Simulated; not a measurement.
# Lattice vibrations of MgRh along high-symmetry lines

MgRh (space group Pm3̄m, No. 221); a = 3.082 Å. The plot shows phonons computed with PBEsol from force constants that density-functional perturbation theory gave on 4 × 4 × 4 wavevectors, at the computed lattice constants. Acoustic and optical branches have colours of their own.

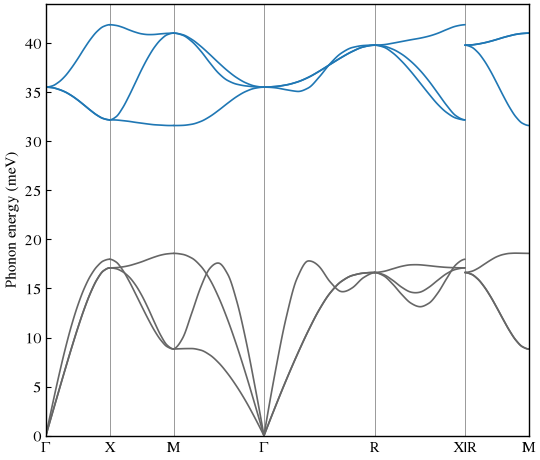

The primitive cell holds two atoms, which makes six branches: three acoustic ones and three optical ones. The highest frequency on these lines is 41.9 meV, at X. A gap from 18.6 to 31.6 meV parts the acoustic from the optical branches on these lines. Along Γ–X, for example, the two lowest branches coincide: they are the transverse acoustic pair, which reaches 17.1 meV at X. The slopes of the acoustic branches next to Γ give speeds of sound towards X of 3.4 km/s for the two transverse waves and 4.6 km/s for the longitudinal one.

Cost of the run (DFPT phonons, PBEsol, MgRh, 2 atoms, k-mesh 12×12×12, cutoff 420 eV, q-mesh 4×4×4): 4.6 min of wall time on 4 threads of Intel Xeon Platinum 8488C (Sapphire Rapids), shared host.
